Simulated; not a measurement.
**Run report: TlBi2, band-structure calculation**

- system: TlBi2 (P6/mmm, 3 atoms in the cell)
- method: DFT r2SCAN, scalar-relativistic, plane waves, PAW, no spin polarisation

The structure derives from a Materials Project entry. Figures and captions count atoms from 1; the log counts them from 0 in places.

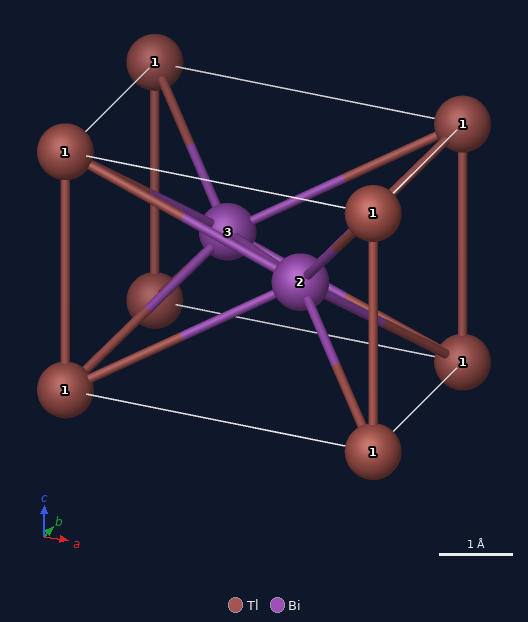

**Figure 1.** The structure (ball-and-stick view of the cell of the calculation, seen slightly off an axis; atoms are numbered from 1 in the order of the input).

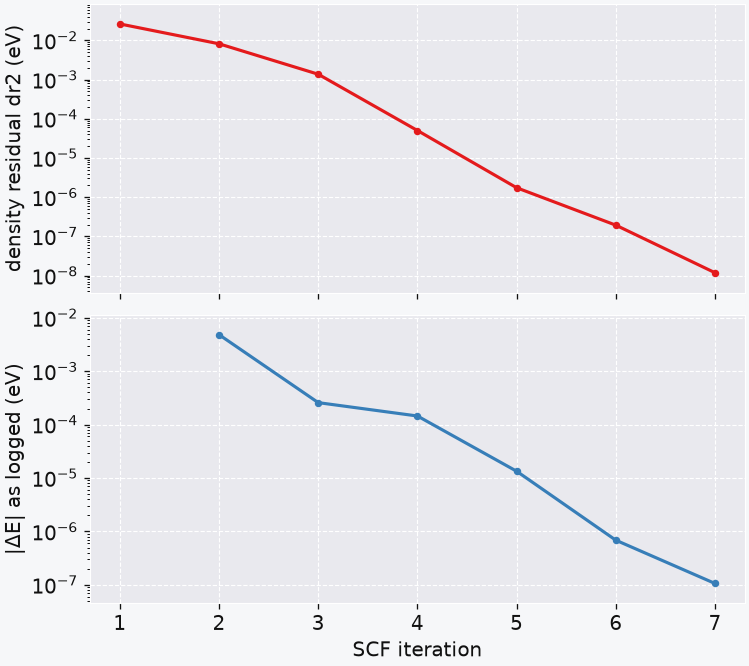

**Figure 2.** Convergence of the self-consistent field: density residual dr2 and size of the energy change against the SCF iteration. The residual falls at every step.

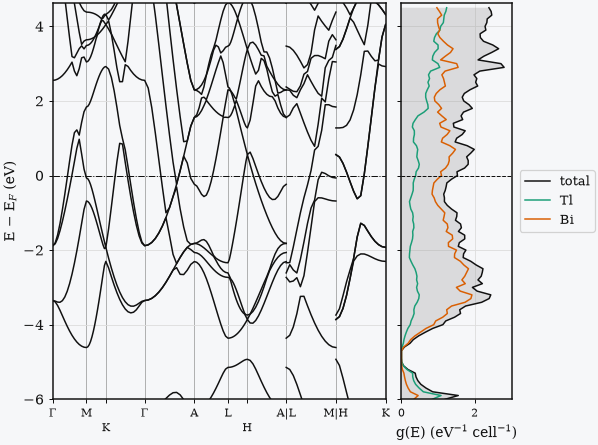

**Figure 3.** Band structure along Γ–M–K–Γ–A–L–H–A|L–M|H–K and density of states (projected on Löwdin-orthogonalised atomic shells), with energies from the Fermi level. Bands cross the Fermi level: a metal at this level of theory.

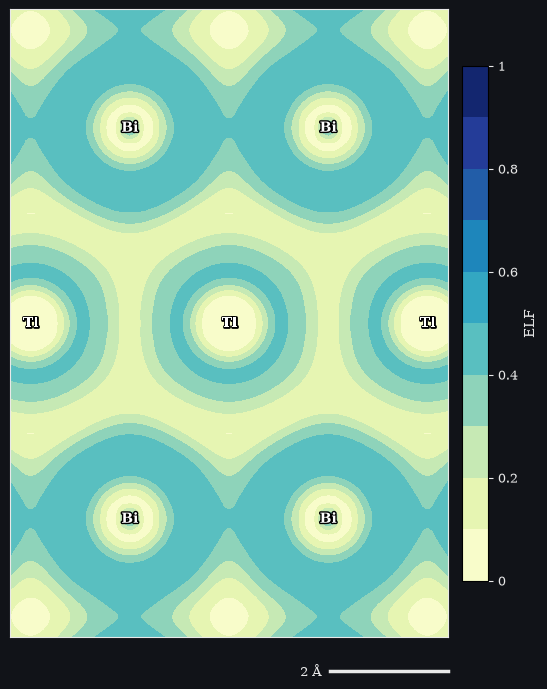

**Figure 4.** Electron localisation function on the (110) plane of the conventional cell. Tl–Tl (3.36 Å): the ELF is about 0.15 at the midpoint (no shared electron pair). Tl–Bi (3.72 Å): the ELF is about 0.15 at the midpoint; no shared electron pair. Bi–Bi (3.36 Å): the ELF is about 0.40 at the midpoint, which marks nearly free electrons, as in a simple metal. Core electrons are frozen (PAW), so the fields are smoothed inside the atomic spheres.

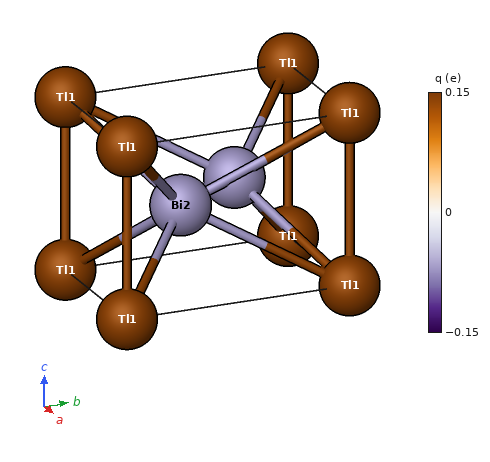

**Figure 5.** Bader charges, as the colour of each atom (ball-and-stick view of the cell of the calculation, seen slightly off an axis; atoms are numbered from 1 in the order of the input). By element: Tl +0.14 and Bi −0.07 e.

The input that produced these results follows, with the program's output.

Input:
```yaml
crystal:
  lattice:
    - [5.7411916709, 0.0, 0.0]
    - [-2.8705958354, 4.972017835, 0.0]
    - [0.0, 0.0, 3.3629315208]
  atoms:
    - { symbol: Tl, position: [0.0, 0.0, 0.0] }
    - { symbol: Bi, position: [0.6666666667, 0.3333333333, 0.5] }
    - { symbol: Bi, position: [0.3333333333, 0.6666666667, 0.5] }
basis:
  ecutwfc: 500
kpoints:
  mp_grid: { grid: [9, 9, 12] }
  band_path:
    path:
      - [[0.0, 0.0, 0.0], [0.5, 0.0, 0.0], [0.33333333, 0.33333333, 0.0], [0.0, 0.0, 0.0], [0.0, 0.0, 0.5], [0.5, 0.0, 0.5], [0.33333333, 0.33333333, 0.5], [0.0, 0.0, 0.5]]
      - [[0.5, 0.0, 0.5], [0.5, 0.0, 0.0]]
      - [[0.33333333, 0.33333333, 0.5], [0.33333333, 0.33333333, 0.0]]
    npoints: 14
hamiltonian:
  xc: r2scan
scf:
  occupations: { method: gaussian, width: 0.1 }
  n_extra_bands: 7
output:
  forces: true
  stress: true
  eigenvalues: true
  populations: true
  dos: { projected: true, de: 0.02, nscf_kmesh: { grid: [14, 14, 18] } }
  bader: true
  write_density: true
  write_potential: true
  elf: true
  volumetric_format: npy
```

Launch command:
```bash
dft run input.yaml --threads 2 --pin off --max-ram 5120MiB --backend cpu --events-out ev --progress --plain --runs-dir out
```

The program's output:
```
scf.n_extra_bands = 7 over 22 filled bands (N_el = 43.0): the run solves 29 bands
Engine: dft, x86_64-unknown-linux-gnu
Pseudopotentials: kind: paw
Pseudopotential: Tl, paw, valence charge 13, recommended cutoff 500 eV (meta_gga), Tl.paw
Pseudopotential: Bi, paw, valence charge 15, recommended cutoff 500 eV (meta_gga), Bi.paw
Functional definition: r2SCAN
  parameter k0 = 0.174
  parameter k1 = 0.065
  parameter a1 = 4.9479
  exchange = r2scan_x(k0 = k0, k1 = k1, a1 = a1)
  correlation = r2scan_c
Crystal: 3 atoms, lattice volume = 95.996 Å³
Basis set: ecut = 500 eV, 2413 PW (Γ), exchange–correlation on 180×180×100 points (64 copies of the dense FFT grid, shifted against one another)
Bands: 29, of which v1, the nominal top of the filled ones, is band 22 counted from 1 (21 counted from 0)
Symmetry: 24 space group operations
Space group: P6/mmm (ITA 191), of the structure as read, at distance tolerance 4.6e-5 Å
k-points: 84 of 972
Non-local potential: Tl, projectors of the file, l = 0: 2, l = 1: 2, l = 2: 2, l = 3: 1
Non-local potential: Bi, projectors of the file, l = 0: 2, l = 1: 2, l = 2: 2, l = 3: 2
PAW form: soft (Blöchl's): semilocal exchange-correlation on the pseudo side does not see the compensation charge
PAW frozen core: Tl, regenerated for the run's functional (the file was generated under x = pbe(κ = 0.804, μ = 0.2195149727645171), c = pbe(β = 0.06672455060314922))
PAW frozen core: Bi, regenerated for the run's functional (the file was generated under x = pbe(κ = 0.804, μ = 0.2195149727645171), c = pbe(β = 0.06672455060314922))
PAW one-centre angular grid: Tl, 590 points (default); XC on 160 Gauss nodes
PAW one-centre angular grid: Bi, 590 points (default); XC on 160 Gauss nodes
Initial density: superposition of atomic densities (neutral atoms: chi_scale 0, normalization atom), corrected by the library's trained network
Initial wavefunctions: pseudopotential atomic-orbital guess
Functional: x = r2scan, c = r2scan; τ floored in thin density (d = 2e-4 eV/Å³)
SCF iter   1: F=—  HF=-36280.636465 eV  |F-HF|=—  |Δ(HF+E_count)|=         —  Δρ=5.26e-3  dr2=2.63e-2  dr2_τ=4.51e-3  ethr=1.77e-3  ⟨swp⟩=8.9  Hψ=12513  notcnv=0  defer=9
preconditioner: auto → Kerker (q_TF=auto, 2.386 Å⁻¹)  [metal: Δε(μ)=0.033 eV  Ē_g=19.908 eV  σ=0.100 eV  W_gap=0.18  n_scr=26 (ndim 8)  ℏωp=24.9 eV  f_vac=0.000  D(μ)=1.59/eV (n_scr^D=6)]
SCF iter   2: F=—  HF=-36280.641299 eV  |F-HF|=—  |Δ(HF+E_count)|=   4.83e-3  Δρ=2.50e-3  dr2=8.19e-3  dr2_τ=3.34e-4  ethr=6.12e-5  ⟨swp⟩=2.0  Hψ=4020  notcnv=0  defer=71
SCF iter   3: F=—  HF=-36280.641557 eV  |F-HF|=—  |Δ(HF+E_count)|=   2.58e-4  Δρ=7.61e-4  dr2=1.37e-3  dr2_τ=1.43e-5  ethr=1.90e-5  ⟨swp⟩=2.0  Hψ=3109  notcnv=0  defer=72
SCF iter   4: F=—  HF=-36280.641702 eV  |F-HF|=—  |Δ(HF+E_count)|=   1.45e-4  Δρ=1.78e-4  dr2=5.02e-5  dr2_τ=7.23e-7  ethr=3.18e-6  ⟨swp⟩=3.0  Hψ=3957  notcnv=0  defer=72
SCF iter   5: F=—  HF=-36280.641688 eV  |F-HF|=—  |Δ(HF+E_count)|=   1.34e-5  Δρ=4.90e-5  dr2=1.74e-6  dr2_τ=1.51e-7  ethr=1.17e-7  ⟨swp⟩=2.0  Hψ=3214  notcnv=0  defer=72
SCF iter   6: F=—  HF=-36280.641689 eV  |F-HF|=—  |Δ(HF+E_count)|=   6.85e-7  Δρ=1.13e-5  dr2=1.93e-7  dr2_τ=4.09e-9  ethr=4.05e-9  ⟨swp⟩=2.0  Hψ=3239  notcnv=0  defer=72
SCF iter   7: F=-36280.641689 eV  HF=-36280.641689 eV  |F-HF|=9.36e-9  |Δ(HF+E_count)|=   1.06e-7  Δρ=2.94e-6  dr2=1.18e-8  dr2_τ=2.26e-10  ethr=2.33e-10  ⟨swp⟩=14.9  Hψ=20023  notcnv=0
SCF 1 converged in 7 iterations: F = -36280.641689 eV  dr2 = 1.18e-8
  greatest PAW one-centre occupation: 0.986 electrons in one spin orbital (limit 2), on the Bi atom at site 2 (counted from 0), in its partial waves of l = 2
NSCF: frozen V_eff on 129 k-points
NSCF: frozen V_eff on 240 k-points
SCF converged after 7 iterations
Free energy (F): -36280.641689 eV
Harris-Foulkes:  -36280.641689 eV  (|F-HF|=9.36e-9)
Internal energy: -36280.634107 eV  (E = F + TS)
E sigma→0 (E₀):  -36280.637898 eV
Entropy (-TS):   -0.007583 eV (-2.528 meV/atom)
Fermi energy:    10.496599 eV
--- Per-component energies (eV) ---
  E_band       = -216.159241
  E_kinetic    = 935.665510
  E_local      = -3821.025585  (includes V_loc(G=0)·N_el)
  E_nonlocal   = 1439.286381
  E_hartree    = 1267.458943
  E_xc         = -500.084472
  E_vxc        = -469.352212  (∫ρ·V_xc dr)
  E_paw        = -31568.069616  (= ΣΔE_a)
  E_vpaw       = -869.468502  (= ΣTr[D̂ρ^β])
  E_aug_tail   = -0.000521  (compensation charges beyond the density's cutoff)
  E_vtau       = 33.817040  (kinetic-family band-sum trace: ∫τ·v_τ [+ j·A + Jᵃ·Aᵃ] dr)
  E_ewald      = -4036.655601
  E_core_change = 2.790855  (= ΣΔE_core)
  E_smearing   = -0.007583  (= −TS)
  E_closure    = 0.000000  (closes the sum)
  Σ components = -36280.641689   (vs F -36280.641689, Δ=0.00e0)
--- Forces (eV/Å), atoms counted from 1 ---
  atom   1  Tl     0.00000000     0.00000000     0.00000000
  atom   2  Bi     0.00000000    -0.00000000     0.00000000
  atom   3  Bi     0.00000000     0.00000000     0.00000000
  max |Σ_I F_I| component: 0.00e0 eV/Å
--- Stress (GPa, compression-positive) ---
        0.036699       0.000000       0.000000
       -0.000000       0.036699       0.000000
        0.000000       0.000000       0.033752
  P = ⅓ Tr σ = 0.0357 GPa (0.357 kbar)
--- Band table (eV; the first three rows and the last of 84) ---
  k-point 0: bands = ["-13.3348", "-13.2339", "-13.2261", "-13.2261", "-13.1518", "-13.1518", "-13.1405", "-13.1405", "-13.1003", "-13.1003", "-2.8746", "-1.9237", "-1.6184", "-1.6184", "-1.4619", "-1.4619", "0.1727", "4.1572", "7.1439", "7.1439", "8.6147", "8.6147", "13.0489", "16.2409", "17.1133", "17.1133", "17.7078", "19.7087", "21.6316"]
  k-point 1: bands = ["-13.3200", "-13.2256", "-13.2256", "-13.2179", "-13.1571", "-13.1571", "-13.1401", "-13.1401", "-13.1049", "-13.1049", "-2.7907", "-1.8813", "-1.6147", "-1.6147", "-1.4801", "-1.4801", "0.2523", "4.2183", "7.2222", "7.2222", "8.7313", "8.7313", "12.1048", "15.2891", "17.0745", "17.0745", "18.5024", "18.9163", "20.7601"]
  k-point 2: bands = ["-13.2796", "-13.2242", "-13.2242", "-13.1741", "-13.1717", "-13.1717", "-13.1389", "-13.1389", "-13.1172", "-13.1172", "-2.5450", "-1.7645", "-1.6047", "-1.6047", "-1.5292", "-1.5292", "0.4862", "4.3899", "7.4481", "7.4481", "9.0755", "9.0755", "10.4227", "13.4527", "16.5262", "16.8056", "16.8056", "19.0636", "19.0636"]
  k-point 83: bands = ["-13.2809", "-13.2393", "-13.2023", "-13.2023", "-13.2000", "-13.2000", "-13.1606", "-13.0673", "-13.0259", "-13.0259", "-1.7867", "-1.7867", "-1.5674", "-1.5674", "-1.3208", "0.2827", "0.2827", "5.5675", "6.6359", "6.6359", "6.7550", "11.0567", "11.0567", "11.7728", "13.8792", "13.8792", "15.2654", "15.9072", "20.2189"]
--- Löwdin populations: 3 sites ---
  site symbol       q [e]
     0     Tl     13.1542
     1     Bi     14.8780
     2     Bi     14.8780
  spilling = 0.002089 (of n_electrons = 43.000000)
--- Bader charges: 3 sites ---
  site symbol  charge [e]  shift [e]
     0     Tl      0.1408     0.0000
     1     Bi     -0.0704     0.0000
     2     Bi     -0.0704     0.0000
  estimated error of the sums over rays = 3.0e-4 e
```

File bader_charges.tsv:
```
# site	symbol	x_ang	y_ang	z_ang	partial_charge_e	electrons	volume_ang3	relative_density_drop	shared_charge_e	partial_wave_shift_e
# quadrature_error_electrons = 3.0e-4
0	Tl	0.0000	0.0000	0.0000	0.14075	80.85925	29.51	-	0.14075	0.00000
1	Bi	2.8706	1.6573	1.6815	-0.07037	83.07037	33.24	-	-0.07037	0.00000
2	Bi	0.0000	3.3147	1.6815	-0.07037	83.07037	33.24	-	-0.07037	0.00000
```

File populations.tsv:
```
# site	symbol	l	j	q
# orbitals = lowdin
# n_electrons = 43.000000
# spilling = 0.002089
0	Tl	0_6S	-	1.790541
0	Tl	1_6P	-	1.378545
0	Tl	2_5D	-	9.985097
1	Bi	0_6S	-	1.883362
1	Bi	1_6P	-	2.998135
1	Bi	2_5D	-	9.996509
2	Bi	0_6S	-	1.883362
2	Bi	1_6P	-	2.998135
2	Bi	2_5D	-	9.996509
```

Results in brief:

```csv
quantity,value
outcome,converged
space group (tolerance 0.01 Å),P6/mmm (191)
electrons treated,43
free energy,−36280.6417 eV
Fermi energy,10.497 eV
gap on the k-point mesh,none (metallic)
pressure,0.04 GPa
largest force (length of the vector),under 0.001 eV/Å
hardware,"2 threads of Intel Xeon @ 2.50GHz (Skylake/Cascade Lake), 189 GiB of memory available, shared host"
wall time,1.9 min (CPU time 3.2 min)
peak memory,0.89 GiB
```

Remarks:

Spin–orbit coupling is left out, which matters for Bi and Tl.
